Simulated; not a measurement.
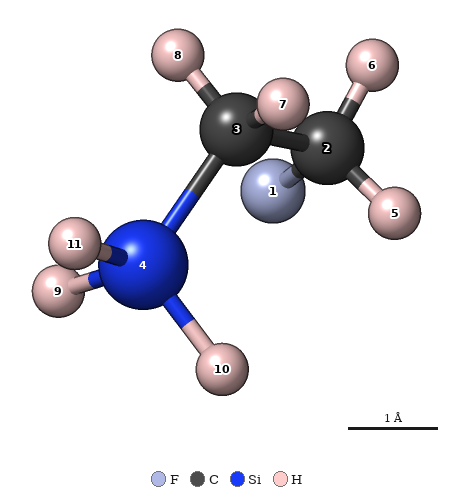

The input geometry (ball-and-stick view, seen at a tilt; atoms are numbered from 1 in the order of the input).

**Molecular dynamics of C$_{2}$H$_{7}$FSi (part 1 of 2)**

System: C$_{2}$H$_{7}$FSi, SMILES FCC[SiH3].
Method: RKS BLYP/def2-SVP.

The geometry comes from this level: PBE0-D4/def2-TZVP. Figures and captions count atoms from 1; the log counts them from 0 in places.

### Input
```yaml
crystal:
  periodic: [false, false, false]
  atoms:
    - {symbol: F, position_ang: [-1.194546, 1.426130, 0.765727]}
    - {symbol: C, position_ang: [0.174689, 1.206440, 0.718166]}
    - {symbol: C, position_ang: [0.460911, -0.259512, 0.498518]}
    - {symbol: Si, position_ang: [-0.403760, -0.993293, -1.008079]}
    - {symbol: H, position_ang: [0.574209, 1.815696, -0.098923]}
    - {symbol: H, position_ang: [0.591128, 1.568640, 1.663075]}
    - {symbol: H, position_ang: [1.540979, -0.386839, 0.365180]}
    - {symbol: H, position_ang: [0.184185, -0.836193, 1.386827]}
    - {symbol: H, position_ang: [-1.867216, -1.120125, -0.800480]}
    - {symbol: H, position_ang: [-0.151610, -0.132027, -2.195589]}
    - {symbol: H, position_ang: [0.156430, -2.345816, -1.273724]}
basis:
  gaussian: {orbitals: def2-SVP}
hamiltonian: {xc: {name: BLYP}}
md: {timestep: 0.5 fs, n_steps: 20, ensemble: nvt_langevin, temperature: 700, initial_velocities: maxwell_boltzmann, friction: 0.01, seed: 984}
```

Command:
```bash
dft run in.yaml --threads 2 --pin off --events-out ev --progress --plain --max-ram 4352MiB
```

### What the program printed
```
Functional definition: BLYP
  name "BLYP"
  cite "Becke, Phys. Rev. A 38, 3098 (1988) doi:10.1103/PhysRevA.38.3098"
  cite "Lee, Yang & Parr, Phys. Rev. B 37, 785 (1988) doi:10.1103/PhysRevB.37.785"
  parameter beta = 0.0042
  parameter a = 0.04918
  parameter b = 0.132
  parameter c = 0.2533
  parameter d = 0.349
  exchange = b88_x(beta = beta)
  correlation = lyp_c(a = a, b = b, c = c, d = d)
1066 factors; their error is unknown
mean field evaluation 1: about -12766.8220 eV, gradient 5.4e1 eV
mean field evaluation 2: about -12757.0814 eV, gradient 7.8e1 eV
mean field evaluation 4: about -12774.2076 eV, gradient 4.9e0 eV
mean field evaluation 8: about -12774.2402 eV, gradient 2.0e-1 eV
mean field evaluation 16: about -12774.1690 eV, gradient 1.5e-4 eV
mean field -12774.16902519 eV, -469.4420530330 hartree, gradient 5.1e-5 eV, S^2 0.000000; 0 other end points of the search recorded, 0 dependent functions left out
the calculation of the forces begins
reference -12774.16933706 eV, -469.4420644941 hartree; 21, 21 occupied and 74, 74 virtual orbitals, 1066 factors
md step     0: t =     0.00 fs  T =   636.4 K  F+E_penalty+E_count = -12774.16902519 eV  E_kin = 0.904820 eV  (27 SCF iters)
these checks for a lower state are left out or cut short: starts, cluster_reference, orbital_swaps, neighbouring_geometries, increment
1066 factors; their error is unknown
mean field -12774.15950863 eV, -469.4417033057 hartree, gradient 1.9e-5 eV, S^2 0.000000; 0 other end points of the search recorded, 0 dependent functions left out
[... from here on the field's lines of each further geometry are left out, up to the last ...]
md step     1: t =     0.50 fs  T =   624.0 K  F+E_penalty+E_count = -12774.15950863 eV  E_kin = 0.887301 eV  (30 SCF iters)
md step     2: t =     1.00 fs  T =   579.8 K  F+E_penalty+E_count = -12774.12342009 eV  E_kin = 0.824424 eV  (30 SCF iters)
md step     3: t =     1.50 fs  T =   532.3 K  F+E_penalty+E_count = -12774.07102113 eV  E_kin = 0.756819 eV  (29 SCF iters)
md step     4: t =     2.00 fs  T =   483.4 K  F+E_penalty+E_count = -12774.00928110 eV  E_kin = 0.687379 eV  (30 SCF iters)
md step     5: t =     2.50 fs  T =   434.5 K  F+E_penalty+E_count = -12773.94407499 eV  E_kin = 0.617813 eV  (30 SCF iters)
md step     6: t =     3.00 fs  T =   373.8 K  F+E_penalty+E_count = -12773.87978147 eV  E_kin = 0.531460 eV  (29 SCF iters)
md step     7: t =     3.50 fs  T =   331.3 K  F+E_penalty+E_count = -12773.81691787 eV  E_kin = 0.471047 eV  (29 SCF iters)
md step     8: t =     4.00 fs  T =   310.1 K  F+E_penalty+E_count = -12773.75723488 eV  E_kin = 0.440900 eV  (30 SCF iters)
md step     9: t =     4.50 fs  T =   257.5 K  F+E_penalty+E_count = -12773.70889854 eV  E_kin = 0.366166 eV  (31 SCF iters)
md step    10: t =     5.00 fs  T =   237.8 K  F+E_penalty+E_count = -12773.67502044 eV  E_kin = 0.338186 eV  (31 SCF iters)
md step    11: t =     5.50 fs  T =   223.6 K  F+E_penalty+E_count = -12773.65027778 eV  E_kin = 0.317980 eV  (31 SCF iters)
md step    12: t =     6.00 fs  T =   214.4 K  F+E_penalty+E_count = -12773.63553005 eV  E_kin = 0.304790 eV  (30 SCF iters)
md step    13: t =     6.50 fs  T =   237.9 K  F+E_penalty+E_count = -12773.63559878 eV  E_kin = 0.338259 eV  (30 SCF iters)
md step    14: t =     7.00 fs  T =   231.9 K  F+E_penalty+E_count = -12773.65087757 eV  E_kin = 0.329700 eV  (31 SCF iters)
md step    15: t =     7.50 fs  T =   236.3 K  F+E_penalty+E_count = -12773.67597170 eV  E_kin = 0.336021 eV  (31 SCF iters)
md step    16: t =     8.00 fs  T =   253.4 K  F+E_penalty+E_count = -12773.70427949 eV  E_kin = 0.360325 eV  (31 SCF iters)
md step    17: t =     8.50 fs  T =   277.1 K  F+E_penalty+E_count = -12773.73453371 eV  E_kin = 0.393971 eV  (29 SCF iters)
md step    18: t =     9.00 fs  T =   293.9 K  F+E_penalty+E_count = -12773.76435919 eV  E_kin = 0.417942 eV  (30 SCF iters)
md step    19: t =     9.50 fs  T =   281.0 K  F+E_penalty+E_count = -12773.78934051 eV  E_kin = 0.399565 eV  (29 SCF iters)
the calculation of the forces begins
reference -12773.80367977 eV, -469.4286268363 hartree; 21, 21 occupied and 74, 74 virtual orbitals, 1066 factors
1066 factors; their error is unknown
mean field evaluation 192: about -12773.8034 eV, gradient 5.2e-2 eV
mean field -12773.80336915 eV, -469.4286154213 hartree, gradient 2.4e-5 eV, S^2 0.000000; 1 other end points of the search recorded, 0 dependent functions left out
the calculation of the forces begins
reference -12773.80367977 eV, -469.4286268363 hartree; 21, 21 occupied and 74, 74 virtual orbitals, 1066 factors
md step    20: t =    10.00 fs  T =   300.3 K  F+E_penalty+E_count = -12773.80336915 eV  E_kin = 0.426999 eV  (29 SCF iters)
```

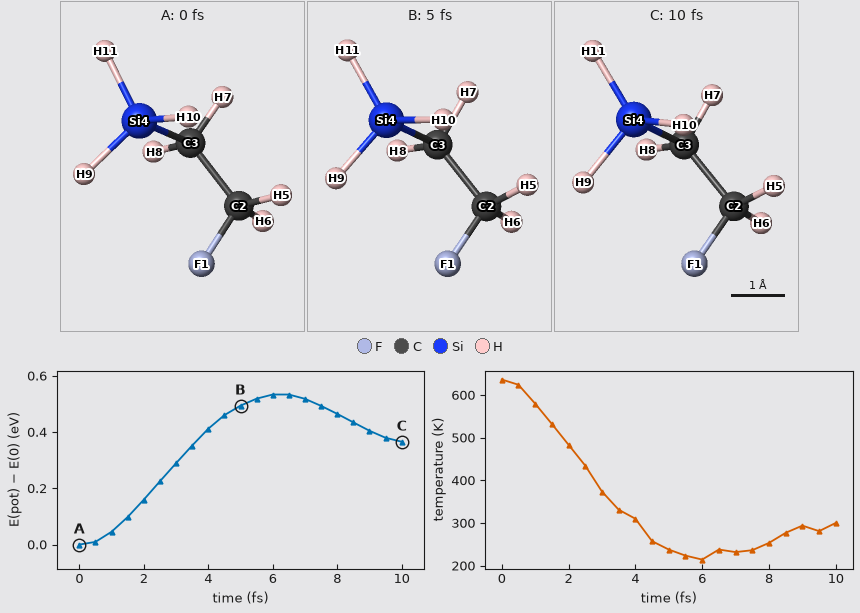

Frames of the molecular dynamics (ball-and-stick, seen at a tilt) above the curves, on which the letters mark them. The trajectory kept here has 21 frames over 10 fs. The temperature starts at 636 K, ranges from 214 to 636 K and averages 253 K over the second half. The potential energy ends 0.366 eV above its first value. After an unweighted best fit of the last frame on the first, the root-mean-square displacement is 0.12 Å.

```
Total energy: -12773.80367977 eV, -469.4286268363 hartree
Atom 0 at    -1.219829     1.387680     0.794639 Å, force    -0.354884     0.467439    -0.463451 eV/Å
Atom 1 at     0.153844     1.249952     0.673196 Å, force     0.814753    -1.079246     0.664196 eV/Å
Atom 2 at     0.498945    -0.240407     0.583949 Å, force    -1.013285    -0.753157    -1.501712 eV/Å
Atom 3 at    -0.389454    -0.995619    -1.042925 Å, force    -1.362657    -0.139096     2.038954 eV/Å
Atom 4 at     0.616774     1.726390    -0.225040 Å, force    -0.604158     0.387526     0.053013 eV/Å
Atom 5 at     0.593446     1.693465     1.583695 Å, force     0.208910     0.271305     0.146745 eV/Å
Atom 6 at     1.500708    -0.400628     0.220089 Å, force     1.425778     0.165089     0.307921 eV/Å
Atom 7 at     0.314334    -0.879472     1.480315 Å, force    -0.037652     0.365024    -0.170077 eV/Å
Atom 8 at    -1.881118    -0.997359    -0.645891 Å, force     0.527235    -0.345790    -0.438134 eV/Å
Atom 9 at    -0.296958    -0.014658    -2.124407 Å, force     0.367519     0.281814    -0.621406 eV/Å
Atom 10 at     0.073784    -2.399711    -1.384940 Å, force     0.028441     0.379094    -0.016050 eV/Å
Dipole moment:     0.414826    -0.043190    -0.004986 e Å
```

### Trajectory as extended XYZ (Å, eV, eV/Å), 21 frames, from step=0 to step=20
```
11
Properties=species:S:1:pos:R:3:forces:R:3 step=0 time_fs=0.0 energy=-12774.16902 temperature=636.4
F    -1.1945    1.4261    0.7657   -0.7273   0.1112   0.0018
C     0.1747    1.2064    0.7182   -0.1240   0.0108   0.0659
C     0.4609   -0.2595    0.4985    0.0647   0.0349  -0.1094
Si   -0.4038   -0.9933   -1.0081   -0.1456  -0.1512  -0.1786
H     0.5742    1.8157   -0.0989    0.3327   0.3305  -0.4251
H     0.5911    1.5686    1.6631    0.3338   0.2028   0.5061
H     1.5410   -0.3868    0.3652    0.5307  -0.1079  -0.0464
H     0.1842   -0.8362    1.3868   -0.1319  -0.3022   0.4292
H    -1.8672   -1.1201   -0.8005   -0.2551  -0.0399   0.0169
H    -0.1516   -0.1320   -2.1956    0.0344   0.1477  -0.1999
H     0.1564   -2.3458   -1.2737    0.0877  -0.2367  -0.0604
11
Properties=species:S:1:pos:R:3:forces:R:3 step=1 time_fs=0.5 energy=-12774.15951 temperature=624.0
F    -1.1960    1.4229    0.7683   -0.7031   0.1757  -0.0774
C     0.1725    1.2098    0.7141   -0.0940  -0.2844   0.0416
C     0.4626   -0.2571    0.5057    0.3099  -0.0893  -0.5042
Si   -0.4034   -0.9936   -1.0092    0.0743   0.1969  -0.4397
H     0.5896    1.7998   -0.1047    0.2403   0.4497  -0.4981
H     0.5886    1.5667    1.6521    0.4226   0.3399   0.7295
H     1.5483   -0.3903    0.3424    0.2115  -0.0405   0.1026
H     0.1833   -0.8410    1.3854   -0.0951  -0.3171   0.5102
H    -1.8568   -1.1101   -0.7864   -0.4189  -0.0650   0.0022
H    -0.1519   -0.1084   -2.2178   -0.0389  -0.1609   0.2011
H     0.1493   -2.3498   -1.2772    0.0913  -0.2050  -0.0679
11
Properties=species:S:1:pos:R:3:forces:R:3 step=2 time_fs=1.0 energy=-12774.12342 temperature=579.8
F    -1.1973    1.4198    0.7708   -0.6863   0.2354  -0.1554
C     0.1702    1.2130    0.7100   -0.0163  -0.5100   0.0907
C     0.4643   -0.2547    0.5129    0.5241  -0.2276  -0.8733
Si   -0.4030   -0.9940   -1.0106    0.2795   0.4994  -0.6376
H     0.6043    1.7838   -0.1118    0.1435   0.5477  -0.5387
H     0.5866    1.5670    1.6442    0.4712   0.4351   0.8432
H     1.5548   -0.3934    0.3199   -0.0741   0.0241   0.2554
H     0.1834   -0.8472    1.3843   -0.0572  -0.3144   0.5667
H    -1.8470   -1.0989   -0.7729   -0.5742  -0.0917  -0.0115
H    -0.1516   -0.0852   -2.2390   -0.0979  -0.4257   0.5355
H     0.1442   -2.3533   -1.2800    0.0877  -0.1724  -0.0751
11
Properties=species:S:1:pos:R:3:forces:R:3 step=3 time_fs=1.5 energy=-12774.07102 temperature=532.3
F    -1.1988    1.4170    0.7733   -0.6689   0.2875  -0.2318
C     0.1678    1.2159    0.7060    0.1214  -0.6472   0.1949
C     0.4660   -0.2521    0.5201    0.6928  -0.3946  -1.1847
Si   -0.4025   -0.9943   -1.0123    0.4596   0.7361  -0.7725
H     0.6187    1.7692   -0.1196    0.0299   0.6085  -0.5275
H     0.5852    1.5689    1.6397    0.4758   0.4866   0.8440
H     1.5598   -0.3974    0.2983   -0.3141   0.0912   0.4064
H     0.1846   -0.8536    1.3855   -0.0153  -0.2831   0.5722
H    -1.8376   -1.0883   -0.7598   -0.7196  -0.1162  -0.0239
H    -0.1518   -0.0635   -2.2582   -0.1408  -0.6414   0.8008
H     0.1397   -2.3575   -1.2835    0.0792  -0.1274  -0.0780
11
Properties=species:S:1:pos:R:3:forces:R:3 step=4 time_fs=2.0 energy=-12774.00928 temperature=483.4
F    -1.2004    1.4145    0.7757   -0.6469   0.3307  -0.3041
C     0.1654    1.2185    0.7023    0.3037  -0.7137   0.3401
C     0.4676   -0.2498    0.5271    0.8447  -0.5904  -1.4167
Si   -0.4018   -0.9946   -1.0140    0.5996   0.9126  -0.8542
H     0.6321    1.7556   -0.1282   -0.0945   0.6430  -0.4797
H     0.5845    1.5729    1.6377    0.4432   0.4974   0.7530
H     1.5644   -0.4028    0.2781   -0.5367   0.1651   0.5551
H     0.1872   -0.8600    1.3896    0.0317  -0.2187   0.5168
H    -1.8290   -1.0773   -0.7468   -0.8449  -0.1373  -0.0370
H    -0.1526   -0.0432   -2.2744   -0.1689  -0.8151   1.0053
H     0.1343   -2.3625   -1.2872    0.0690  -0.0736  -0.0786
11
Properties=species:S:1:pos:R:3:forces:R:3 step=5 time_fs=2.5 energy=-12773.94407 temperature=434.5
F    -1.2020    1.4120    0.7781   -0.6331   0.3674  -0.3630
C     0.1630    1.2209    0.6988    0.5328  -0.7253   0.5399
C     0.4692   -0.2479    0.5338    0.9617  -0.7952  -1.5850
Si   -0.4008   -0.9948   -1.0157    0.6795   1.0399  -0.8924
H     0.6429    1.7432   -0.1377   -0.2155   0.6584  -0.4073
H     0.5858    1.5786    1.6379    0.3662   0.4675   0.5641
H     1.5681   -0.4084    0.2589   -0.7246   0.2369   0.6982
H     0.1904   -0.8669    1.3955    0.0852  -0.1263   0.4171
H    -1.8225   -1.0667   -0.7336   -0.9212  -0.1548  -0.0561
H    -0.1538   -0.0241   -2.2877   -0.1865  -0.9567   1.1619
H     0.1292   -2.3681   -1.2910    0.0555  -0.0119  -0.0774
11
Properties=species:S:1:pos:R:3:forces:R:3 step=6 time_fs=3.0 energy=-12773.87978 temperature=373.8
F    -1.2034    1.4096    0.7803   -0.6203   0.3975  -0.4098
C     0.1606    1.2231    0.6951    0.7759  -0.7025   0.7818
C     0.4710   -0.2462    0.5401    1.0090  -1.0018  -1.6907
Si   -0.3997   -0.9951   -1.0173    0.6937   1.1167  -0.8985
H     0.6509    1.7323   -0.1480   -0.3252   0.6629  -0.3220
H     0.5886    1.5852    1.6400    0.2589   0.4108   0.3082
H     1.5697   -0.4130    0.2411   -0.8446   0.2954   0.8253
H     0.1938   -0.8746    1.4024    0.1462  -0.0048   0.2794
H    -1.8190   -1.0571   -0.7212   -0.9339  -0.1695  -0.0825
H    -0.1567   -0.0064   -2.2983   -0.1936  -1.0723   1.2808
H     0.1253   -2.3746   -1.2951    0.0340   0.0677  -0.0718
11
Properties=species:S:1:pos:R:3:forces:R:3 step=7 time_fs=3.5 energy=-12773.81692 temperature=331.3
F    -1.2049    1.4073    0.7824   -0.6020   0.4253  -0.4461
C     0.1584    1.2253    0.6918    1.0083  -0.6596   0.9760
C     0.4728   -0.2445    0.5459    0.9937  -1.1953  -1.7455
Si   -0.3987   -0.9953   -1.0189    0.6742   1.1566  -0.8867
H     0.6576    1.7233   -0.1591   -0.4400   0.6448  -0.2086
H     0.5924    1.5924    1.6422    0.1501   0.3514   0.0605
H     1.5685   -0.4157    0.2248   -0.8885   0.3363   0.9274
H     0.1986   -0.8826    1.4101    0.2042   0.1312   0.1247
H    -1.8174   -1.0481   -0.7105   -0.9120  -0.1826  -0.1120
H    -0.1596    0.0098   -2.3067   -0.1953  -1.1684   1.3724
H     0.1220   -2.3819   -1.2991    0.0074   0.1602  -0.0621
```

Timing: the run behind this (11 atoms in its input) took 35 s of wall time on 2 threads of Arm Neoverse V1. The host was shared, and the program was a development build.
